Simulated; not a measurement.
**V_F (−1) in a 54-atom cell of LiF (Fm-3m)**

One charge state (−1) of a vacancy in LiF (Fm-3m), run in a cell of 54 host atoms with 1 F taken out.

Program: an electronic-structure code. Level of theory: plane-wave PAW DFT, PBEsol; relaxation and single points of a defect supercell at fixed charge in a uniform background. Results are calculated unless marked as measured.

**1. Starting point**

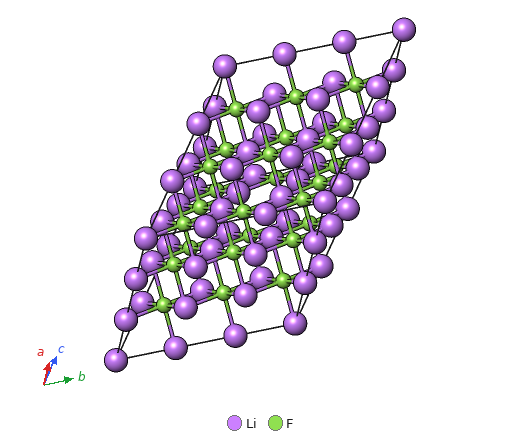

The starting structure, seen from a free direction (lithium purple, fluorine green). Bonds to atoms that aren't drawn are left out. Some periodic images of atoms are drawn too.

The cell holds 53 atoms: 27 Li and 26 F. Cell: a = 8.754 Å, b = 8.754 Å, c = 8.754 Å, α = 60.0°, β = 60.0°, γ = 60.0°. It derives from LiF (space group Fm-3m). Nearest the centre at fractional (0.500, 0.500, 0.500): Li28 at 2.06 Å, Li32 at 2.06 Å, Li44 at 2.06 Å, Li34 at 2.06 Å, Li50 at 2.06 Å, Li46 at 2.06 Å, F12 at 2.92 Å, F16 at 2.92 Å. The cell carries charge −1.

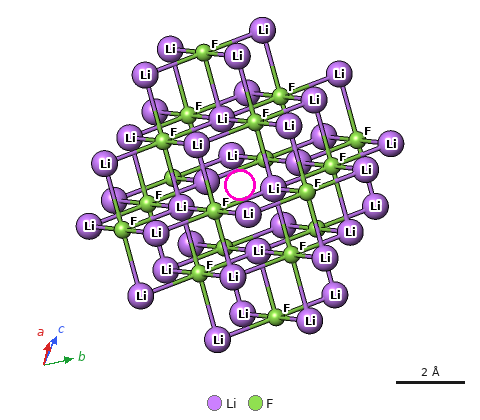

The atoms within 5 Å of the centre. A ring marks the centre wherever it is empty.

As a file:

```xyz
53
Lattice="0.0000 6.1902 6.1902 6.1902 0.0000 6.1902 6.1902 6.1902 0.0000" Properties=species:S:1:pos:R:3 pbc="T T T"
Li    0.0000    0.0000    0.0000
F     2.0634    2.0634    2.0634
Li    2.0634    2.0634    0.0000
F     4.1268    4.1268    2.0634
Li    4.1268    4.1268    0.0000
F     6.1902    6.1902    2.0634
Li    2.0634    0.0000    2.0634
F     4.1268    2.0634    4.1268
Li    4.1268    2.0634    2.0634
F     6.1902    4.1268    4.1268
Li    6.1902    4.1268    2.0634
F     8.2536    6.1902    4.1268
Li    4.1268    0.0000    4.1268
F     6.1902    2.0634    6.1902
Li    6.1902    2.0634    4.1268
F     8.2536    4.1268    6.1902
Li    8.2536    4.1268    4.1268
F    10.3170    6.1902    6.1902
Li    0.0000    2.0634    2.0634
F     2.0634    4.1268    4.1268
Li    2.0634    4.1268    2.0634
F     4.1268    6.1902    4.1268
Li    4.1268    6.1902    2.0634
F     6.1902    8.2536    4.1268
Li    2.0634    2.0634    4.1268
F     4.1268    4.1268    6.1902
Li    4.1268    4.1268    4.1268
Li    6.1902    6.1902    4.1268
F     8.2536    8.2536    6.1902
Li    4.1268    2.0634    6.1902
F     6.1902    4.1268    8.2536
Li    6.1902    4.1268    6.1902
F     8.2536    6.1902    8.2536
Li    8.2536    6.1902    6.1902
F    10.3170    8.2536    8.2536
Li    0.0000    4.1268    4.1268
F     2.0634    6.1902    6.1902
Li    2.0634    6.1902    4.1268
F     4.1268    8.2536    6.1902
Li    4.1268    8.2536    4.1268
F     6.1902   10.3170    6.1902
Li    2.0634    4.1268    6.1902
F     4.1268    6.1902    8.2536
Li    4.1268    6.1902    6.1902
F     6.1902    8.2536    8.2536
Li    6.1902    8.2536    6.1902
F     8.2536   10.3170    8.2536
Li    4.1268    4.1268    8.2536
F     6.1902    6.1902   10.3170
Li    6.1902    6.1902    8.2536
F     8.2536    8.2536   10.3170
Li    8.2536    8.2536    8.2536
F    10.3170   10.3170   10.3170
```

Known beforehand: the electronic dielectric constant, 2.09, and the static one, 9.46, from a response run on this crystal (DFPT, PBEsol) at that run's own cell.

The relaxed host is scaled by +3.0 % along all axes; the dielectric constants are those of the unstrained host.

The cell's shortest repeat is 8.8 Å.

**2. Relaxation, PBEsol**

Random displacements of about 0.05 Å break the site symmetry at the start, so that the relaxation can reach a distorted minimum if there is one. Forces are taken at one point at (¼, ¼, ¼). The cell holds 1 electron more than the neutral one, with a uniform background that keeps it neutral on the whole.

Input file qm1.relax/input.yaml:

```yaml
crystal:
  lattice:
    - [0.0, 2.06339267, 2.06339267]
    - [2.06339267, 0.0, 2.06339267]
    - [2.06339267, 2.06339267, 0.0]
  atoms:
    - { symbol: Li, position: [0.0, 0.0, 0.0] }
    - { symbol: F, position: [0.5, 0.5, 0.5] }
  supercell: [3, 3, 3]
  defects: [{ vacancy: 27 }]
total_charge: -1
basis:
  ecutwfc: 420
  xc_grid: 2
hamiltonian:
  xc: pbesol
  pseudopotentials: { kind: paw, paw: { folder: soft_1 }, xc_functional: pbe }
kpoints:
  mp_grid: { grid: [1, 1, 1], shift: [0.25, 0.25, 0.25] }
scf:
  occupations: { method: fixed }
  max_iter: 60
output:
  forces: true
  charged_corrections: { epsilon: 2.09, static_epsilon: 9.46 }
relax:
  f_tol: 0.02
  max_steps: 80
  random_displacement: { amplitude: 0.05, seed: 9172 }
checkpoint:
  write: "../qm1.relax.run"
  compress: false
  write_wavefunctions: true
  write_every: 100000
```

The run is started by

```bash
dft run input.yaml --threads 4 --pin off --max-ram 7536MiB --backend cpu --events-out ev --progress --plain --runs-dir out
```

Numbers of over 12 decimals in the logs are rounded to 6 here.

Log:

```text
[... repeated set-up lines and file paths are left out, and long positions are rounded to six places ...]
Engine: dft, x86_64-unknown-linux-gnu
Pseudopotentials: kind: paw
Pseudopotential: Li, paw, valence charge 3, recommended cutoff 420 eV (normal), soft_1/Li.paw
Pseudopotential: F, paw, valence charge 7, recommended cutoff 420 eV (normal), soft_1/F.paw
Functional definition: PBEsol
  exchange = pbesol_x
  correlation = pbesol_c
Crystal: 53 atoms, lattice volume = 474.394 Å³
Basis set: ecut = 420 eV, 9305 PW (Γ), exchange–correlation on 120×120×120 points (8 copies of the dense FFT grid, shifted against one another)
Bands: 185, of which v1, the nominal top of the filled ones, is band 132 counted from 1 (131 counted from 0)
Symmetry: 1 space group operations
k-points: 1
Non-local potential: Li, projectors of the file, l = 0: 3, l = 1: 2, l = 2: 1
Non-local potential: F, projectors of the file, l = 0: 2, l = 1: 2, l = 2: 1
PAW form: soft (Blöchl's): semilocal exchange-correlation on the pseudo side does not see the compensation charge
PAW frozen core: F, regenerated for the run's functional, and the local potential with it (the file was generated under x = pbe(κ = 0.804, μ = 0.219515), c = pbe(β = 0.066725))
PAW one-centre angular grid: Li, 110 points (default); XC on 64 Gauss nodes
PAW one-centre angular grid: F, 110 points (default); XC on 64 Gauss nodes
Initial density: superposition of atomic densities (chi_scale 0.1, normalization cell, long waves kept (reshape's long-wave potential 0.32 eV rms))
Initial wavefunctions: pseudopotential atomic-orbital guess
Functional: x = pbesol(κ = 0.804, μ = 0.123457), c = pbesol(β = 0.046)
SCF iter   1: F=—  HF=-26366.292542 eV  |F-HF|=—  |Δ(HF+E_count)|=         —  Δρ=7.40e-2  dr2=2.13e1  ethr=3.10e-3  ⟨swp⟩=4.0  Hψ=560  notcnv=0  defer=49
preconditioner: auto → Resta (q_TF=auto, 2.474 Å⁻¹)  ε∞=2.8  [insulator: Δε(μ)=3.717 eV  Ē_g=18.296 eV  n_scr=112 (ndim 8)  ℏωp=24.7 eV  f_vac=0.000  ε∞_Penn≈2.8]
SCF iter   2: F=—  HF=-26364.195581 eV  |F-HF|=—  |Δ(HF+E_count)|=    2.10e0  Δρ=3.48e-2  dr2=4.59e0  ethr=3.10e-3  ⟨swp⟩=2.0  Hψ=281  notcnv=0  defer=44
SCF iter   3: F=—  HF=-26364.183629 eV  |F-HF|=—  |Δ(HF+E_count)|=   1.20e-2  Δρ=1.54e-2  dr2=1.16e0  ethr=1.74e-3  ⟨swp⟩=2.0  Hψ=196  notcnv=0  defer=51
SCF iter   4: F=—  HF=-26364.149519 eV  |F-HF|=—  |Δ(HF+E_count)|=   3.41e-2  Δρ=2.04e-3  dr2=3.02e-2  ethr=4.41e-4  ⟨swp⟩=3.0  Hψ=306  notcnv=0  defer=51
SCF iter   5: F=—  HF=-26364.154053 eV  |F-HF|=—  |Δ(HF+E_count)|=   4.53e-3  Δρ=1.12e-3  dr2=8.90e-3  ethr=1.14e-5  ⟨swp⟩=2.0  Hψ=256  notcnv=0  defer=51
SCF iter   6: F=—  HF=-26364.153344 eV  |F-HF|=—  |Δ(HF+E_count)|=   7.09e-4  Δρ=4.16e-4  dr2=1.51e-3  ethr=3.37e-6  ⟨swp⟩=2.0  Hψ=223  notcnv=0  defer=51
SCF iter   7: F=—  HF=-26364.153042 eV  |F-HF|=—  |Δ(HF+E_count)|=   3.02e-4  Δρ=1.43e-4  dr2=2.36e-4  ethr=5.71e-7  ⟨swp⟩=2.0  Hψ=221  notcnv=0  defer=51
SCF iter   8: F=-26364.153006 eV  HF=-26364.153007 eV  |F-HF|=5.22e-7  |Δ(HF+E_count)|=   3.55e-5  Δρ=2.43e-5  dr2=2.85e-6  ethr=3.79e-9  ⟨swp⟩=3.0  Hψ=538  notcnv=0
SCF 1 converged in 8 iterations: F = -26364.153006 eV  dr2 = 2.85e-6
  greatest PAW one-centre occupation: 1.000 electrons in one spin orbital (limit 2), on the Li atom at site 33 (counted from 0), in its partial waves of l = 0
relax step   1: F+E_penalty+E_count = -26364.15300618 eV  Δ(F+E_penalty+E_count) = +0.000e0 eV  max|allowed force component| = 6.346e-1 eV/Å  Δτ_max = 0.0000 Å  (8 SCF iters, dr2 threshold 1.00e-5 eV, accepted)
[... the SCF cycles and remarks between the steps are left out from here to the last step ...]
relax step   2: F+E_penalty+E_count = -26364.57026363 eV  Δ(F+E_penalty+E_count) = -4.173e-1 eV  max|allowed force component| = 3.387e-1 eV/Å  Δτ_max = 0.0673 Å  (5 SCF iters, dr2 threshold 2.52e-5 eV, accepted)
relax step   3: F+E_penalty+E_count = -26364.78965728 eV  Δ(F+E_penalty+E_count) = -2.194e-1 eV  max|allowed force component| = 5.937e-2 eV/Å  Δτ_max = 0.0845 Å  (6 SCF iters, dr2 threshold 7.17e-6 eV, accepted)
relax step   4: F+E_penalty+E_count = -26364.79368182 eV  Δ(F+E_penalty+E_count) = -4.025e-3 eV  max|allowed force component| = 2.232e-2 eV/Å  Δτ_max = 0.0191 Å  (6 SCF iters, accepted)
SCF iter   1: F=—  HF=-26364.794060 eV  |F-HF|=—  |Δ(HF+E_count)|=         —  Δρ=5.35e-4  dr2=1.04e-3  ethr=4.23e-6  ⟨swp⟩=4.0  Hψ=337  notcnv=0  defer=51
SCF iter   2: F=—  HF=-26364.794150 eV  |F-HF|=—  |Δ(HF+E_count)|=   9.01e-5  Δρ=2.89e-4  dr2=3.39e-4  ethr=3.93e-7  ⟨swp⟩=2.0  Hψ=194  notcnv=0  defer=50
SCF iter   3: F=—  HF=-26364.794189 eV  |F-HF|=—  |Δ(HF+E_count)|=   3.83e-5  Δρ=7.28e-5  dr2=1.42e-5  ethr=1.29e-7  ⟨swp⟩=2.0  Hψ=247  notcnv=0  defer=49
SCF iter   4: F=—  HF=-26364.794266 eV  |F-HF|=—  |Δ(HF+E_count)|=   7.69e-5  Δρ=1.91e-5  dr2=9.99e-7  ethr=5.38e-9  ⟨swp⟩=2.0  Hψ=232  notcnv=0  defer=49
SCF iter   5: F=-26364.794266 eV  HF=-26364.794267 eV  |F-HF|=2.89e-8  |Δ(HF+E_count)|=   9.14e-7  Δρ=5.65e-6  dr2=9.52e-8  ethr=3.79e-11  ⟨swp⟩=4.0  Hψ=492  notcnv=0
SCF 5 converged in 5 iterations: F = -26364.794266 eV  dr2 = 9.52e-8
relax step   5: F+E_penalty+E_count = -26364.79426649 eV  Δ(F+E_penalty+E_count) = -5.847e-4 eV  max|allowed force component| = 4.241e-3 eV/Å  Δτ_max = 0.0062 Å  (5 SCF iters, accepted)
NSCF: frozen V_eff on 1 k-points
the band table was solved once a step of the walk had ended and its energy, with any forces and stress, was formed, with the checks that follow a solve (910 applications of the Hamiltonian). They found nothing against the state; [...]
SCF converged after 5 iterations
Free energy (F): -26364.794266 eV
Harris-Foulkes:  -26364.794267 eV  (|F-HF|=2.89e-8)
Internal energy: -26364.794266 eV  (E = F + TS)
E sigma→0 (E₀):  -26364.794266 eV
Fermi energy:    6.694228 eV
--- Per-component energies (eV) ---
  E_band       = -3309.885438
  E_kinetic    = 5608.745419
  E_local      = -18205.554095  (includes V_loc(G=0)·N_el)
  E_nonlocal   = 1747.954545
  E_hartree    = 6383.994052
  E_xc         = -2240.605512
  E_vxc        = -2894.134417  (∫ρ·V_xc dr)
  E_paw        = -5762.198239  (= ΣΔE_a)
  E_vpaw       = -2334.882923  (= ΣTr[D̂ρ^β])
  E_aug_tail   = 0.025835  (compensation charges beyond the density's cutoff)
  E_ewald      = -13898.259781
  E_core_change = 1.103509  (= ΣΔE_core)
  E_smearing   = -0.000000  (= −TS)
  E_closure    = -0.000000  (closes the sum)
  E_deformation_potential = -14.253115  (in the stress; not in F)
  Σ components = -26364.794266   (vs F -26364.794266, Δ=0.00e0)
--- Forces (eV/Å), atoms counted from 1 ---
  atom   1  Li     0.00008261    -0.00009974     0.00021382
  atom   2  F      0.00083090     0.00097356     0.00085965
  [... 25 atoms left out ...]
  atom  28  Li     0.00000025    -0.00018822     0.00263527
  [... 2 atoms left out ...]
  atom  31  F      0.00074230     0.00350697    -0.00257622
  atom  32  Li    -0.00020122     0.00252534    -0.00041729
  [... 1 atom left out ...]
  atom  34  Li    -0.00279061     0.00065749     0.00034638
  [... 4 atoms left out ...]
  atom  39  F      0.00324367    -0.00255434    -0.00198710
  [... 3 atoms left out ...]
  atom  43  F      0.00349265     0.00034034    -0.00245306
  atom  44  Li     0.00267792    -0.00080801    -0.00010967
  atom  45  F      0.00217368    -0.00379240    -0.00345408
  atom  46  Li     0.00019852    -0.00258687     0.00054599
  [... 3 atoms left out ...]
  atom  50  Li     0.00013721     0.00005442    -0.00275183
  [... 3 atoms left out ...]
  max |Σ_I F_I| component: 2.30e-5 eV/Å
--- Charged-cell corrections in eV (Makov–Payne, q = -1.000 e, ε = 9.460) ---
  F (periodic)     = -26364.794266  (uncorrected; the corrections below are reported, never added to it)
  E_corr1          = +0.281854  (monopole, q²α_M/2εL)
  F Makov-Payne    = -26364.512413  (F + E_corr1; no measured alignment; for a localised charge, not one spread in a band: unchecked)
  no potential alignment in this run, which stands beside a crystal: run the host's input off dft write-host-input, and read the two finished runs by dft place-levels (neither reads a slab, a wire or a sheet, whose cell leaves a vacuum)
--- Band table (eV) ---
  k-point 0: bands = ["-40.4278", "-40.3648", "-40.3605", "-40.3500", [... 177 left out ...] "16.8941", "16.9603", "17.0490", "17.2345"]
--- Relaxed structure (5 steps of the walk, 5 accepted, 0 SCFs on fresh bases) ---
  F+E_penalty+E_count = -26364.79426649 eV   max|allowed force component| = 4.241e-3 eV/Å
  atoms:
    - { symbol: Li, position: [-0.000823, 0.000447, -0.000377] }
    - { symbol: F, position: [0.165789, 0.167025, 0.166248] }
    [... 25 atoms left out ...]
    - { symbol: Li, position: [0.336711, 0.338045, 0.661640] }
    [... 2 atoms left out ...]
    - { symbol: F, position: [0.499165, 0.842884, 0.157140] }
    - { symbol: Li, position: [0.336795, 0.662449, 0.337161] }
    [... 1 atom left out ...]
    - { symbol: Li, position: [0.337079, 0.662895, 0.662050] }
    [... 4 atoms left out ...]
    - { symbol: F, position: [0.841686, 0.158019, 0.499555] }
    [... 3 atoms left out ...]
    - { symbol: F, position: [0.841629, 0.500428, 0.157158] }
    - { symbol: Li, position: [0.661272, 0.337990, 0.337219] }
    - { symbol: F, position: [0.841385, 0.500636, 0.499802] }
    - { symbol: Li, position: [0.661565, 0.338447, 0.662094] }
    [... 3 atoms left out ...]
    - { symbol: Li, position: [0.661631, 0.662839, 0.337616] }
    [... 3 atoms left out ...]
```

Elapsed: 11 s, on 4 threads of Intel Xeon Platinum 8488C (Sapphire Rapids), shared host; peak memory 0.88 GiB; 36 s of CPU time.

Step by step:

```csv
step,energy less that of the first step (eV),largest force component (eV/Å)
1,0.0000,0.6346
2,-0.4173,0.3387
3,-0.6367,0.0594
4,-0.6407,0.0223
5,-0.6413,0.0042
```

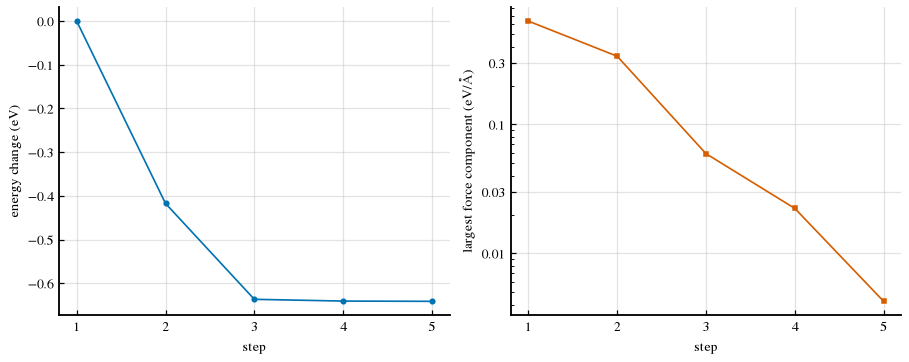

Energy and largest force along the relaxation.

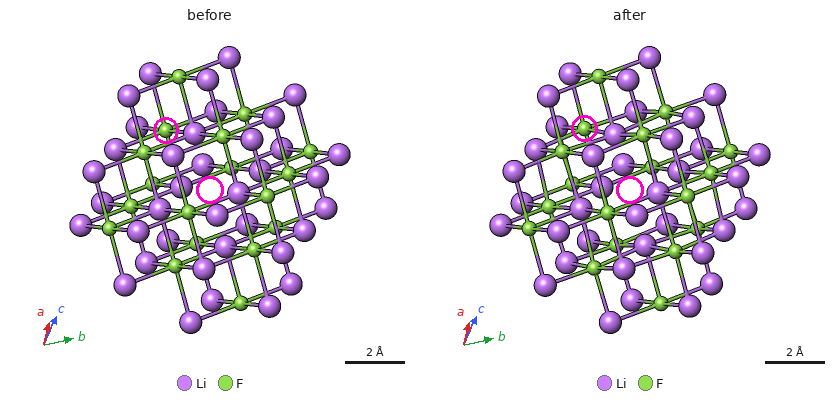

Before and after: the atoms that start within 5 Å of the centre. F24, which moves most, is ringed if it is among them. A ring with no atom in it marks the empty centre.

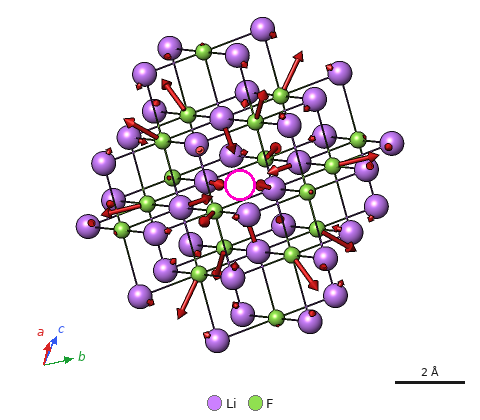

Displacements in the relaxation from the typed sites near the centre, exaggerated, the mean shift taken out; the longest in the cell stands for 0.08 Å. A ring marks the centre wherever it is empty.

The atoms that moved most (Å, from the sites as typed, ahead of the random displacement, the mean shift of all atoms taken out):

```csv
atom,dx,dy,dz,length
F24,0.000,0.057,-0.057,0.080
F12,0.057,0.000,-0.057,0.080
F39,-0.057,0.056,0.001,0.080
F43,-0.057,0.000,0.056,0.080
F31,0.000,-0.057,0.056,0.080
F16,0.057,-0.056,0.000,0.080
F26,-0.056,-0.056,-0.002,0.080
F29,0.056,0.056,0.002,0.079
```

The largest force component ends at 0.0042 eV/Å, within the tolerance of 0.02 eV/Å. The energy fell by 0.64 eV, counted from the randomly displaced start.

Neighbours of the ideal centre at the end:

```csv
atom,distance (Å)
Li46,2.004
Li50,2.009
Li44,2.011
Li34,2.011
Li28,2.013
Li32,2.018
F45,2.990
F39,2.992
F29,2.993
F24,2.995
F33,2.996
F43,2.996
F22,2.999
F12,3.000
F31,3.002
F26,3.002
```

(Continued in part 2 of 2.)

[Logs are printed without paths, hosts, clocks, repeated set-up lines and the standing remarks that a program may print on its own settings, such as how far it seeks lower states.]

[Hosts, paths, dates, database ids (printed as entryN), source tags and the programs' standing remarks are cut or masked in the printed files.]

[A defect's name tells the site on which it was built; relaxed atoms can leave that site.]

[For some hosts the program warned that the k-mesh of the response run may be too coarse for force constants and the static dielectric constant; such warnings are not shown here.]
